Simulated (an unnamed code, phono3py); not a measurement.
# Scattering channels in BAs (F-43m), one at a time, part 4 of 6

The second- and third-order constants of BAs come from an earlier supercell run; what does phono3py make of them?

Measurements to reproduce:
- thermal conductivity 1160 W/m/K near room temperature (given in “Boron isotope effect on the thermal conductivity of boron arsenide single crystals”, 2019, arxiv:1910.02152)
- thermal conductivity 1000 W/m/K near room temperature (given in “Thermal expansion coefficient and lattice anharmonicity of cubic boron arsenide”, 2019, arxiv:1903.01668)

The unnamed code and phono3py 4.10.0; DFT r2SCAN, scalar-relativistic, plane waves, PAW (the session's first sound run).

So far, κ at 300 K (W/m/K): step 3 (relaxation-time solution) 1786; step 11 (q-mesh of the transport sums 25×25×25) 1780; step 13 (boundary mean free path 10 micrometre) 1481; step 14 (boundary mean free path 100 micrometre) 1746; step 15 (q-mesh of the transport sums 19×19×19, solver LBTE) 3125.

## Step 16: Adding coherences, third order supercell 3×3×3, supercell 6×6×6

Level of this step: DFT r2SCAN, scalar-relativistic, plane waves, PAW; phono3py on the unnamed code's force constants (phono3py).

Close branches can carry heat by tunnelling between them, which the particle picture leaves out.

Input file phono3py.yaml:

```yaml
phono3py:
  version: "4.10.0"
  frequency_unit_conversion_factor: 15.633302
  symmetry_tolerance: 1.00000e-05

physical_unit:
  atomic_mass: "AMU"
  length: "angstrom"

space_group:
  type: "F-43m"
  number: 216
  Hall_symbol: "F -4 2 3"

primitive_matrix:
- [  1.000000000000000,  0.000000000000000,  0.000000000000000 ]
- [  0.000000000000000,  1.000000000000000,  0.000000000000000 ]
- [  0.000000000000000,  0.000000000000000,  1.000000000000000 ]

supercell_matrix:
- [   3,   0,   0 ]
- [   0,   3,   0 ]
- [   0,   0,   3 ]

# [primitive_cell block left out]
unit_cell:
  lattice:
  - [     0.000000000000000,     2.391917179200000,     2.391917179200000 ] # a
  - [     2.391917179200000,     0.000000000000000,     2.391917179200000 ] # b
  - [     2.391917179200000,     2.391917179200000,     0.000000000000000 ] # c
  points:
  - symbol: B # 1
    coordinates: [  0.000000000000000,  0.000000000000000,  0.000000000000000 ]
    mass: 10.810000
    reduced_to: 1
  - symbol: As # 2
    coordinates: [  0.250000000000000,  0.250000000000000,  0.250000000000000 ]
    mass: 74.921595
    reduced_to: 2

# [supercell block left out]
phonon_supercell_matrix:
- [   6,   0,   0 ]
- [   0,   6,   0 ]
- [   0,   0,   6 ]

# [phonon_primitive_cell block left out]
# [phonon_supercell block left out]
nac:
  born_effective_charge:
  - # 1 (B)
    - [ -0.371683433649661,  0.000000000000000,  0.000000000000000 ]
    - [  0.000000000000000, -0.371683433649661,  0.000000000000000 ]
    - [  0.000000000000000,  0.000000000000000, -0.371683433649661 ]
  - # 2 (As)
    - [  0.371683433649661,  0.000000000000000,  0.000000000000000 ]
    - [  0.000000000000000,  0.371683433649661,  0.000000000000000 ]
    - [  0.000000000000000,  0.000000000000000,  0.371683433649661 ]
  dielectric_constant:
    - [  9.318114427718164,  0.000000000000000,  0.000000000000000 ]
    - [  0.000000000000000,  9.318114427718164,  0.000000000000000 ]
    - [  0.000000000000000,  0.000000000000000,  9.318114427718163 ]
  unit_conversion_factor: 14.399645
```

Launch:

```sh
> phono3py phono3py.yaml --mesh 23 23 23 --br --isotope --tt smm19 --ts 100 150 200 300 400 500 600 800
```

Output:

```text
[banner, memory and clock lines left out]
Rust backend (phonors) using rayon (8 threads).
Running in phono3py.load mode.
Spglib version 2.8.0
----------------------------- General settings -----------------------------
Run mode: conductivity-RTA
HDF5 data compression filter: gzip
Crystal structure was read from "phono3py.yaml".
Supercell (dim): [3 3 3]
Phonon supercell (dim-fc2): [6 6 6]
Primitive matrix:
  [1. 0. 0.]
  [0. 1. 0.]
  [0. 0. 1.]
Spacegroup: F-43m (216)
Use -v option to watch primitive cell, unit cell, and supercell structures.
NAC parameters were read from "phono3py.yaml".
fc3 was read from "fc3.hdf5".
fc2 was read from "fc2.hdf5".
----------------------------- Force constants ------------------------------
Max drift of fc3: -0.00040000 (xyz) -0.00040000 (xyz) -0.00040000 (xzy)
Max drift of fc2: 0.00240000 (xx) 0.00240000 (xx)
--------------------------- Calculation settings ---------------------------
Non-analytical term correction (NAC): True
NAC unit conversion factor:  14.39964
BZ integration: Tetrahedron-method
Temperature:  100.0  150.0  200.0  300.0  400.0 ... 800.0
Cutoff frequency: 0.01
Mesh sampling: [ 23 23 23 ]
Generating grid system ... [ 23 23 23 ]
fc3-r2q-transformation over three atoms: True
Optional transport type: SMM19
========================== Warning ==========================
 Phonon frequency of band index 1 at Gamma is calculated to be 0.033755.
 But this frequency is forced to be zero.
========================== Warning ==========================
 Phonon frequency of band index 2 at Gamma is calculated to be 0.033755.
 But this frequency is forced to be zero.
========================== Warning ==========================
 Phonon frequency of band index 3 at Gamma is calculated to be 0.033755.
 But this frequency is forced to be zero.
--------------------------- Phonon calculations ----------------------------
  PRB 50, 13035(R) (1994), PRB 55, 10355 (1997)
  G-cutoff distance: 1.38, Number of G-points: 307, Lambda: 0.44
Running harmonic phonon calculations...
-------------------- Lattice thermal conductivity (RTA) --------------------
Running heat capacity calculations...
Running velocity calculations...
Running isotope scattering calculations with tetrahedron method...
======================= Grid point 0 (1/364) =======================
q-point: ( 0.00  0.00  0.00)
Boundary mean free path (millimeter): 1000.000
Mass variance parameters: 1.35e-03 0.00e+00
Number of triplets: 364
Frequency     group velocity (x, y, z)     |gv|
   0.034   (   0.000    0.000    0.000)    0.000
   0.034   (   0.000    0.000   -0.000)    0.000
   0.034   (  -0.000    0.000   -0.000)    0.000
  20.960   (  -0.000    0.000    0.000)    0.000
  20.960   (   0.000    0.000   -0.000)    0.000
  20.960   (   0.000    0.000   -0.000)    0.000
======================= Grid point 1 (2/364) =======================
q-point: ( 0.04  0.00  0.00)
Boundary mean free path (millimeter): 1000.000
Mass variance parameters: 1.35e-03 0.00e+00
Number of triplets: 1156
Frequency     group velocity (x, y, z)     |gv|
   0.755   ( -27.235   27.235   27.235)   47.173
   0.755   ( -27.235   27.235   27.235)   47.173
   1.286   ( -46.896   46.896   46.896)   81.225
  20.928   (   2.276   -2.276   -2.276)    3.942
  20.928   (   2.276   -2.276   -2.276)    3.942
  21.032   (  -0.842    0.842    0.842)    1.459
[361 grid points left out]
======================= Grid point 2943 (364/364) =======================
q-point: (-0.26  0.48  0.22)
Boundary mean free path (millimeter): 1000.000
Mass variance parameters: 1.35e-03 0.00e+00
Number of triplets: 3180
Frequency     group velocity (x, y, z)     |gv|
   6.879   (   8.755    3.151    0.000)    9.305
   7.878   (  -3.955   23.959    0.000)   24.284
   8.080   (   2.084  -25.002   -0.000)   25.089
  18.611   (  -2.232   -0.750   -0.000)    2.354
  18.810   (  -1.758   -0.043   -0.000)    1.759
  21.141   (   0.308   -1.580   -0.000)    1.609
=================== End of collection of collisions ===================
----------- Thermal conductivity (W/m-k) with tetrahedron method -----------
#          T(K)        xx         yy         zz         yz         xz         xy
K_intra   100.0    3174.213   3174.213   3174.213      0.000     -0.000     -0.000
K_intra   150.0    2716.311   2716.311   2716.311      0.000     -0.000     -0.000
K_intra   200.0    2334.350   2334.350   2334.350      0.000     -0.000     -0.000
K_intra   300.0    1785.578   1785.578   1785.578      0.000     -0.000     -0.000
K_intra   400.0    1434.319   1434.319   1434.319      0.000     -0.000     -0.000
K_intra   500.0    1195.617   1195.617   1195.617      0.000     -0.000     -0.000
K_intra   600.0    1024.049   1024.049   1024.049      0.000     -0.000     -0.000
K_intra   800.0     794.895    794.895    794.895      0.000     -0.000     -0.000

K_inter   100.0  172348.870 172348.870 172348.870     -0.000     -0.000     -0.000
K_inter   150.0  2194970.163 2194970.163 2194970.163     -0.000     -0.000     -0.000
K_inter   200.0  6672392.221 6672392.221 6672392.221     -0.000     -0.000     -0.000
K_inter   300.0  16804200.385 16804200.385 16804200.385     -0.000     -0.000     -0.000
K_inter   400.0  24094554.684 24094554.684 24094554.684     -0.000     -0.000     -0.000
K_inter   500.0  28706460.465 28706460.465 28706460.465     -0.000     -0.000     -0.000
K_inter   600.0  31649941.430 31649941.430 31649941.430     -0.000     -0.000     -0.000
K_inter   800.0  34940535.317 34940535.317 34940535.317     -0.000     -0.000     -0.000

K_TOT     100.0  175523.083 175523.083 175523.083     -0.000     -0.000     -0.000
K_TOT     150.0  2197686.474 2197686.474 2197686.474     -0.000     -0.000     -0.000
K_TOT     200.0  6674726.570 6674726.570 6674726.570     -0.000     -0.000     -0.000
K_TOT     300.0  16805985.963 16805985.963 16805985.963     -0.000     -0.000     -0.000
K_TOT     400.0  24095989.003 24095989.003 24095989.003     -0.000     -0.000     -0.000
K_TOT     500.0  28707656.082 28707656.082 28707656.082     -0.000     -0.000     -0.000
K_TOT     600.0  31650965.478 31650965.478 31650965.478     -0.000     -0.000     -0.000
K_TOT     800.0  34941330.212 34941330.212 34941330.212     -0.000     -0.000     -0.000

Thermal conductivity related properties were written into
"kappa-m232323.hdf5".
Summary of calculation was written in "phono3py.yaml".
```

It took 82 s on 8 threads of Arm Neoverse V1, shared host; peak memory 0.11 GiB.

The run finished; it serves as a test, and its numbers are not taken as the result.

## Step 17: Gaussian smearing, third order supercell 3×3×3, supercell 6×6×6

A Gaussian replaces the tetrahedron method for energy conservation; its width must match the mesh.

phono3py.yaml is that of step 16.

Launch:

```sh
> phono3py phono3py.yaml --mesh 23 23 23 --br --isotope --sigma 0.01 --ts 100 300 600
```

Output:

```text
[banner, memory and clock lines left out]
Rust backend (phonors) using rayon (8 threads).
Running in phono3py.load mode.
Spglib version 2.8.0
----------------------------- General settings -----------------------------
Run mode: conductivity-RTA
HDF5 data compression filter: gzip
Crystal structure was read from "phono3py.yaml".
Supercell (dim): [3 3 3]
Phonon supercell (dim-fc2): [6 6 6]
Primitive matrix:
  [1. 0. 0.]
  [0. 1. 0.]
  [0. 0. 1.]
Spacegroup: F-43m (216)
Use -v option to watch primitive cell, unit cell, and supercell structures.
NAC parameters were read from "phono3py.yaml".
fc3 was read from "fc3.hdf5".
fc2 was read from "fc2.hdf5".
----------------------------- Force constants ------------------------------
Max drift of fc3: -0.00040000 (xyz) -0.00040000 (xyz) -0.00040000 (xzy)
Max drift of fc2: 0.00240000 (xx) 0.00240000 (xx)
--------------------------- Calculation settings ---------------------------
Non-analytical term correction (NAC): True
NAC unit conversion factor:  14.39964
BZ integration: Smearing=0.01
Temperature:  100.0  300.0  600.0
Cutoff frequency: 0.01
Mesh sampling: [ 23 23 23 ]
Generating grid system ... [ 23 23 23 ]
fc3-r2q-transformation over three atoms: True
========================== Warning ==========================
 Phonon frequency of band index 1 at Gamma is calculated to be 0.033755.
 But this frequency is forced to be zero.
========================== Warning ==========================
 Phonon frequency of band index 2 at Gamma is calculated to be 0.033755.
 But this frequency is forced to be zero.
========================== Warning ==========================
 Phonon frequency of band index 3 at Gamma is calculated to be 0.033755.
 But this frequency is forced to be zero.
--------------------------- Phonon calculations ----------------------------
  PRB 50, 13035(R) (1994), PRB 55, 10355 (1997)
  G-cutoff distance: 1.38, Number of G-points: 307, Lambda: 0.44
Running harmonic phonon calculations...
-------------------- Lattice thermal conductivity (RTA) --------------------
Running heat capacity calculations...
Running velocity calculations...
Running isotope scattering calculations sigma=0.01...
======================= Grid point 0 (1/364) =======================
q-point: ( 0.00  0.00  0.00)
Boundary mean free path (millimeter): 1000.000
Mass variance parameters: 1.35e-03 0.00e+00
Number of triplets: 364
Frequency     group velocity (x, y, z)     |gv|
   0.034   (  -0.000    0.000    0.000)    0.000
   0.034   (   0.000    0.000   -0.000)    0.000
   0.034   (   0.000    0.000   -0.000)    0.000
  20.960   (   0.000   -0.000   -0.000)    0.000
  20.960   (   0.000    0.000   -0.000)    0.000
  20.960   (  -0.000    0.000    0.000)    0.000
======================= Grid point 1 (2/364) =======================
q-point: ( 0.04  0.00  0.00)
Boundary mean free path (millimeter): 1000.000
Mass variance parameters: 1.35e-03 0.00e+00
Number of triplets: 1156
Frequency     group velocity (x, y, z)     |gv|
   0.755   ( -27.235   27.235   27.235)   47.173
   0.755   ( -27.235   27.235   27.235)   47.173
   1.286   ( -46.896   46.896   46.896)   81.225
  20.928   (   2.276   -2.276   -2.276)    3.942
  20.928   (   2.276   -2.276   -2.276)    3.942
  21.032   (  -0.842    0.842    0.842)    1.459
[361 grid points left out]
======================= Grid point 2943 (364/364) =======================
q-point: (-0.26  0.48  0.22)
Boundary mean free path (millimeter): 1000.000
Mass variance parameters: 1.35e-03 0.00e+00
Number of triplets: 3180
Frequency     group velocity (x, y, z)     |gv|
   6.879   (   8.755    3.151    0.000)    9.305
   7.878   (  -3.955   23.959    0.000)   24.284
   8.080   (   2.084  -25.002   -0.000)   25.089
  18.611   (  -2.232   -0.750   -0.000)    2.354
  18.810   (  -1.758   -0.043   -0.000)    1.759
  21.141   (   0.308   -1.580   -0.000)    1.609
=================== End of collection of collisions ===================
----------- Thermal conductivity (W/m-k) for sigma=0.01 -----------
#  T(K)        xx         yy         zz         yz         xz         xy
  100.0    3011.227   3011.227   3011.227      0.000     -0.000     -0.000
  300.0    1858.702   1858.702   1858.702      0.000     -0.000     -0.000
  600.0    1114.504   1114.504   1114.504      0.000     -0.000     -0.000

Thermal conductivity related properties and sigma 0.01
were written into "kappa-m232323-s0.01.hdf5".
Summary of calculation was written in "phono3py.yaml".
```

Elapsed: 73 s, on 8 threads; peak memory 0.11 GiB; 9.1 min of CPU time.

Numbers from this step:

```
κ at 300 K            : 1859 W/m/K
κ xx, yy, zz at 300 K : 1859, 1859, 1859 W/m/K
```

W/m/K. Kappa, by row:

```csv
T (K),xx,yy,zz,yz,xz,xy
100,3011,3011,3011,0,0,0
300,1859,1859,1859,0,0,0
600,1115,1115,1115,0,0,0
```

With a width of 0.01 THz κ at 300 K is 1859 W/(m K), +4.1 % from the tetrahedron value.

Between step 3 and this run (delta function Gaussian and sigma 0.01 THz) the value for the κ at 300 K moves from 1786 W/m/K to 1859 W/m/K (+4 %).

## Step 18: Gaussian smearing, third order supercell 3×3×3, supercell 6×6×6 (run 2)

A Gaussian replaces the tetrahedron method for energy conservation; its width must match the mesh.

phono3py.yaml is that of step 17.

Launch:

```sh
> phono3py phono3py.yaml --mesh 23 23 23 --br --isotope --sigma 0.4 --ts 100 300 600
```

Output:

```text
[banner, memory and clock lines left out]
Rust backend (phonors) using rayon (8 threads).
Running in phono3py.load mode.
Spglib version 2.8.0
----------------------------- General settings -----------------------------
Run mode: conductivity-RTA
HDF5 data compression filter: gzip
Crystal structure was read from "phono3py.yaml".
Supercell (dim): [3 3 3]
Phonon supercell (dim-fc2): [6 6 6]
Primitive matrix:
  [1. 0. 0.]
  [0. 1. 0.]
  [0. 0. 1.]
Spacegroup: F-43m (216)
Use -v option to watch primitive cell, unit cell, and supercell structures.
[...]
18.810   (  -1.758   -0.043   -0.000)    1.759
  21.141   (   0.308   -1.580   -0.000)    1.609
=================== End of collection of collisions ===================
----------- Thermal conductivity (W/m-k) for sigma=0.4 -----------
#  T(K)        xx         yy         zz         yz         xz         xy
  100.0    2915.769   2915.769   2915.769      0.000     -0.000     -0.000
  300.0    1554.323   1554.323   1554.323      0.000     -0.000     -0.000
  600.0     873.029    873.029    873.029      0.000     -0.000     -0.000

Thermal conductivity related properties and sigma 0.4
were written into "kappa-m232323-s0.4.hdf5".
Summary of calculation was written in "phono3py.yaml".
```

Wall time 72 s (8 threads); peak memory 0.11 GiB.

Numbers from this step:

```yaml
kappa_at_300_k: 1554 W/m/K
kappa_xx_yy_zz_at_300_k: 1554, 1554, 1554 W/m/K
```

W/m/K. Kappa, by row:

```csv
T (K),xx,yy,zz,yz,xz,xy
100,2916,2916,2916,0,0,0
300,1554,1554,1554,0,0,0
600,873,873,873,0,0,0
```

With a width of 0.4 THz κ at 300 K is 1554 W/(m K), -13.0 % from the tetrahedron value; a width this large blurs energy conservation.

For the κ at 300 K, step 17 gave 1859 W/m/K; this run, with sigma 0.4 THz, gives 1554 W/m/K (-16 %).

## Step 19: Two-phonon phase space, third order supercell 3×3×3, supercell 6×6×6

The two-phonon density of states counts the channels open to a mode, without matrix elements.

phono3py.yaml is that of step 18.

Launch:

```sh
> phono3py phono3py.yaml --mesh 25 25 25 --jdos --gp 0 --num-freq-points 80
```

Output:

```text
[banner, memory and clock lines left out]
Rust backend (phonors) using rayon (8 threads).
Running in phono3py.load mode.
Spglib version 2.8.0
----------------------------- General settings -----------------------------
Run mode: jdos
HDF5 data compression filter: gzip
Crystal structure was read from "phono3py.yaml".
Supercell (dim): [3 3 3]
Phonon supercell (dim-fc2): [6 6 6]
Primitive matrix:
  [1. 0. 0.]
  [0. 1. 0.]
  [0. 0. 1.]
Spacegroup: F-43m (216)
Use -v option to watch primitive cell, unit cell, and supercell structures.
NAC parameters were read from "phono3py.yaml".
fc3 was read from "fc3.hdf5".
fc2 was read from "fc2.hdf5".
----------------------------- Force constants ------------------------------
Max drift of fc3: -0.00040000 (xyz) -0.00040000 (xyz) -0.00040000 (xzy)
Max drift of fc2: 0.00240000 (xx) 0.00240000 (xx)
--------------------------- Calculation settings ---------------------------
Non-analytical term correction (NAC): True
NAC unit conversion factor:  14.39964
BZ integration: Tetrahedron-method
Cutoff frequency: 0.01
Number of frequency sampling points: 80
Mesh sampling: [ 25 25 25 ]
Generating grid system ... [ 25 25 25 ]
  PRB 50, 13035(R) (1994), PRB 55, 10355 (1997)
  G-cutoff distance: 1.38, Number of G-points: 307, Lambda: 0.44
--------------------------------- Joint DOS ---------------------------------
Running harmonic phonon calculations...
======================= Grid point 0 (1/1) =======================
q-point: ( 0.00  0.00  0.00)
Number of triplets: 455
Frequency
   0.034
   0.034
   0.034
  20.960
  20.960
  20.960
Tetrahedron method is used.
Calculations at 80 frequency points are divided into 8 batches.
1/8: [ 1  2  3  4  5  6  7  8  9 10]
2/8: [11 12 13 14 15 16 17 18 19 20]
3/8: [21 22 23 24 25 26 27 28 29 30]
4/8: [31 32 33 34 35 36 37 38 39 40]
5/8: [41 42 43 44 45 46 47 48 49 50]
6/8: [51 52 53 54 55 56 57 58 59 60]
7/8: [61 62 63 64 65 66 67 68 69 70]
8/8: [71 72 73 74 75 76 77 78 79 80]
JDOS is written into "jdos-m252525-g0.dat".
```

It took 2.2 s on 8 threads; peak memory 0.12 GiB; 3.4 s of CPU time.

The joint density of states at Gamma has structure finer than the step of the table below, so its rows give means over 2.5 THz, whole bins alone (the curve runs from 0 to 44.4 THz). Peaks (THz: height): absorption class 1.12: 4.08, 10.68: 3.81, 12.93: 4.22; decay class 14.05: 1.65, 24.73: 6.28, 27.54: 4.26, 37.65: 2.42, 40.46: 3.75, 42.15: 1.75.

Table of joint density of states at Gamma by frequency; means over each step:

```csv
frequency (THz),absorption class (1/THz),decay class (1/THz)
2.5,2.71,0.0147
5.0,0.155,0.0671
7.5,0,0.242
10.0,1.35,0.653
12.5,2.70,1.16
15.0,2.53,1.16
17.5,0.781,0.276
20.0,0.0553,0.0125
22.5,1.0e-5,0.255
25.0,0,3.43
27.5,0,2.76
30.0,0,0.794
32.5,0,0.0189
35.0,0,0
37.5,0,1.01
40.0,0,1.98
42.5,0,0.790
```

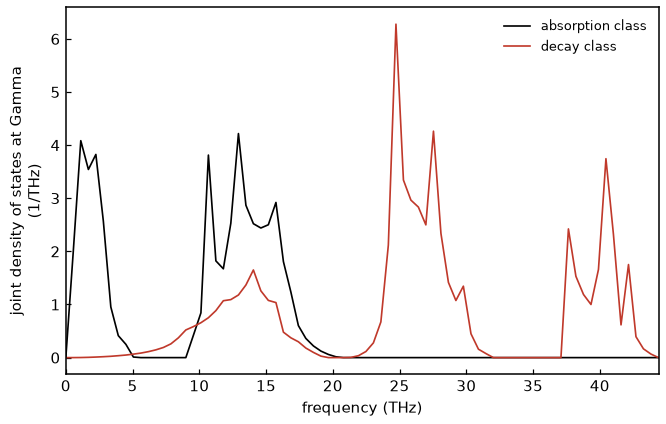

Joint density of states at Gamma, plotted against frequency.

(Continued in part 5 of 6.)

[Logs are printed without paths, hosts, clocks, repeated set-up lines and the standing remarks that a program may print on its own settings, such as how far it seeks lower states.]

[Hosts, paths, dates, database ids (printed as entryN), source tags and the programs' standing remarks are cut or masked in the printed files.]

[A step with changed settings may run another functional than the one named; its input shows which.]

[Pressures of single members of a volume series are the stress at the run's cutoff; with an incomplete basis they can lie off −dE/dV of the same runs, and they are not shown converged.]
